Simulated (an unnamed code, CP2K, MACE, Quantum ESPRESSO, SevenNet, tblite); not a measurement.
# How stiff is fluorite-type NbH2, an end member of the NbH2–ScH2 series (96 atoms)? Programs compared

How stiff is fluorite-type NbH2, an end member of the NbH2–ScH2 series (96 atoms) under an even change of volume, and do other programs and learned potentials give the same pressure and slope as plane waves?

The results are calculated values.

### 1. The cell

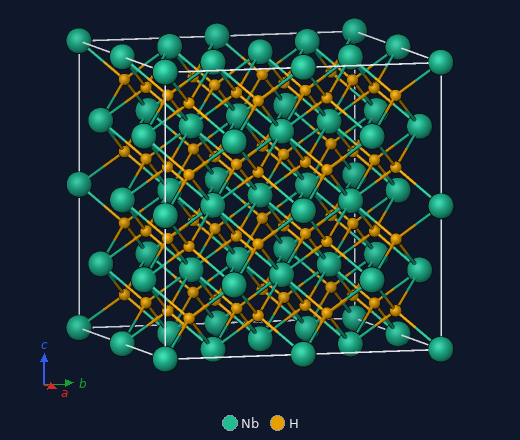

The cell (niobium teal, hydrogen orange). Some periodic images of atoms are drawn too.

The cell holds 96 atoms (32 Nb and 64 H), with edges of 9.13, 9.13 and 9.13 Å. Recipe: fluorite-type NbH2, 2 x 2 x 2 conventional cells, 0 of 32 Nb sites given to Sc at random (x = 0.000), lattice by Vegard's rule (a = 4.563 Å); every coordinate displaced by a Gaussian of 0.02 Å. Then the atoms were relaxed with MACE MP-0b3 medium in the fixed cell.

Bonds by pair of elements; cutoffs follow the first minimum of g(r), held within bounds set by covalent radii, and pairs that aren't listed don't count as bonded:

```csv
pair A-B,cutoff (Å),bonds,mean length (Å),spread (Å),shortest (Å),B about A,A about B
H-Nb,2.38,256,1.98,0.002,1.97,4,8
```

### 2. The reference input

Quantum ESPRESSO 7.5: Kohn-Sham DFT, PBE, SSSP efficiency 1.3.0 pseudopotentials, plane waves. Its input, pw.in, for the unchanged cell:

```
&control
  calculation = 'scf'
  pseudo_dir = './pseudo'
  outdir = './tmp'
  disk_io = 'none'
  tprnfor = .true.
  tstress = .true.
/
&system
  ibrav = 0
  nat = 96
  ntyp = 2
  ecutwfc = 45
  ecutrho = 360
  nosym = .true.
  occupations = 'smearing'
  smearing = 'fd'
  degauss = 0.003675
/
&electrons
  conv_thr = 4.8e-07
  electron_maxstep = 100
  mixing_beta = 0.2
  mixing_mode = 'local-TF'
  diagonalization = 'david'
/
ATOMIC_SPECIES
Nb 92.906 Nb.upf
H 1.008 H.upf
CELL_PARAMETERS angstrom
9.12600 0.00000 0.00000
0.00000 9.12600 0.00000
0.00000 0.00000 9.12600
ATOMIC_POSITIONS crystal
Nb 0.99964 0.99941 0.00091
H 0.12493 0.12519 0.12504
H 0.37624 0.37500 0.37439
Nb 0.99963 0.24958 0.25035
[... 90 atom lines left out ...]
H 0.87516 0.87497 0.62558
H 0.62383 0.62530 0.87473
K_POINTS gamma
```

```console
$ OMP_NUM_THREADS=1 mpirun -np 2 pw.x -in pw.in > output.txt
```

Elapsed: 2.5 min, on 2 MPI ranks of Arm Neoverse V2, shared host; peak memory 1.7 GiB; 5 min of CPU time.

It converged with an r.m.s. force component of 0.026 eV/Å and a pressure of 2.8 GPa.

### 3. Programs and settings

Every level solves the same cells as single points. CPU time is summed over a level's finished runs, on a host shared with the other runs, so it is rough; the force column is the median over cells of the r.m.s. difference of force components from the reference.

```
                level                      basis or training data  k-points  runs finished  CPU time  peak memory (GiB)  force difference (meV/Å)
              QE, PBE     plane waves, SSSP efficiency, 45/360 Ry         Γ         3 of 3    15 min                1.7                 reference
CP2K double zeta, PBE        DZVP-UZH, GTH-PBE potentials, 600 Ry         Γ         3 of 3         -                  -                      0.73
      tblite GFN1-xTB  tight binding with its own dispersion term         Γ         3 of 3         -                  -                        25
   MACE MP-0b3 medium          trained on PBE(+U) plane-wave data         -         3 of 3         -                  -                        28
           SevenNet 0          trained on PBE(+U) plane-wave data         -         3 of 3         -                  -                        29
```

The reference's own r.m.s. force component runs from 24 to 28 meV/Å over these cells. MACE MP-0b3 medium relaxed the atoms, so in the cells that it relaxed its own forces are small, and its entry isn't an independent test there.

### 4. Pressure against volume

The cell is scaled evenly with fractional positions held. The unchanged volume is 7.917 Å³ an atom. Pressures in GPa:

```csv
level,-3 %,0,+3 %
"QE, PBE",8.87,2.83,-2.35
"CP2K double zeta, PBE",11.42,5.15,-0.25
tblite GFN1-xTB,-6.86,-8.13,-9.15
MACE MP-0b3 medium,7.46,0.76,-5.12
SevenNet 0,9.23,2.08,-5.28
```

Energy less that of the unchanged cell at the same level, in meV an atom:

```csv
level,-3 %,+3 %
"QE, PBE",9.36,-1.15
"CP2K double zeta, PBE",12.17,-3.53
tblite GFN1-xTB,-11.16,12.87
MACE MP-0b3 medium,5.98,3.33
SevenNet 0,8.40,2.39
```

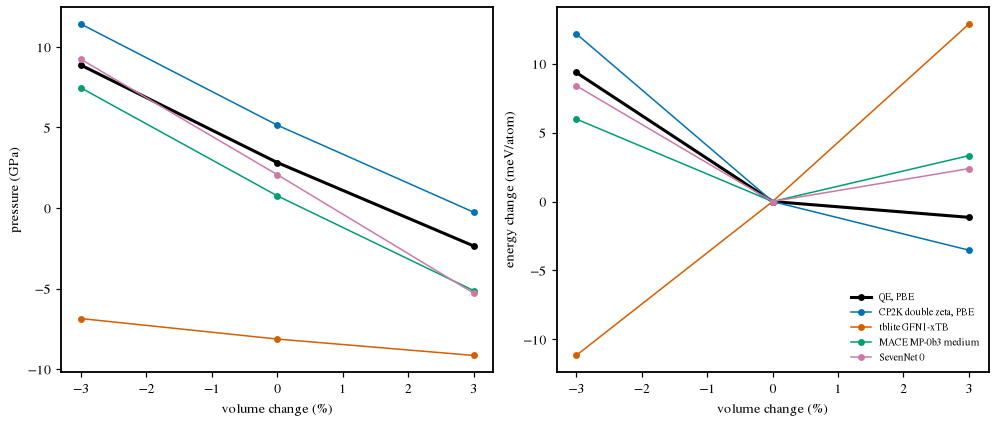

Pressure and energy against volume, by level.

### 5. Moduli

From the three volumes nearest the unchanged one: B from the slope of pressure against ln V and from the curvature of the energy, the pressure that the slope of the energy implies, and the volume change at which the printed pressure crosses zero (a dash if it doesn't within the range).

```csv
level,B from pressures (GPa),B from energies (GPa),printed pressure (GPa),pressure from energies (GPa),zero pressure at (%)
"QE, PBE",187.1,184.7,2.83,3.54,+1.6
"CP2K double zeta, PBE",194.6,194.2,5.15,5.29,+2.9
tblite GFN1-xTB,38.1,38.5,-8.13,-8.11,-
MACE MP-0b3 medium,209.7,209.3,0.76,0.90,+0.4
SevenNet 0,241.7,242.4,2.08,2.03,+0.8
```

As a check by hand on the reference: from -3 to +3 % the pressure falls by 11.22 GPa while ln V grows by 0.0600, a ratio of 187.0 GPa.

### 6. Findings

The plane-wave reference (PBE) gives a bulk modulus of 187.1 GPa from its pressures, at a volume where its pressure is 2.83 GPa; that pressure crosses zero at +1.6 %. Other programs at PBE: CP2K double zeta, PBE 194.6 GPa (+4 %); its pressure lies +2.32 GPa from the reference's. Learned potentials: MACE MP-0b3 medium 209.7 GPa (+12 %) and SevenNet 0 241.7 GPa (+29 %); their pressures lie -2.07 to -0.75 GPa from the reference's.

Tight binding: tblite GFN1-xTB 38.1 GPa (-80 %); its pressure lies -10.96 GPa from the reference's. The moduli are read at one volume but at unlike pressures, and a cell under tension is as a rule softer than one under compression. Moduli from the energies run from 38 to 242 GPa, within 10 % of those from pressures.

**Limits.** Atoms are held in fractional coordinates, so these moduli are upper bounds to relaxed ones. Three points at finite strain give rough moduli, at the given volume rather than at zero pressure. Pressures at a fixed plane-wave cutoff or in a small atom-centred basis hold some basis error. The reference samples only Γ, in a cell whose shortest periodic width is 9 Å. The reference isn't exact: its cutoffs and mesh weren't converged further here. The learned potentials mimic data converged in k, so the sampling error of the reference's coarse mesh counts against them here, while programs on the same mesh share it. The reference's 45/360 Ry lie under the cutoffs that SSSP recommends for H (60/480 Ry). CP2K warns in some runs that its smearing reaches the highest orbitals computed, so too few empty orbitals were added. Spin–orbit coupling is left out. The reference has no spin polarisation, so local moments can't form. Where levels are smeared, the DFT runs use Fermi–Dirac occupations at 580 K (0.05 eV), and energies are free energies.

[Logs are printed without paths, hosts, clocks, repeated set-up lines and the standing remarks that a program may print on its own settings, such as how far it seeks lower states.]

[Hosts, paths, dates, database ids (printed as entryN), source tags and the programs' standing remarks are cut or masked in the printed files.]
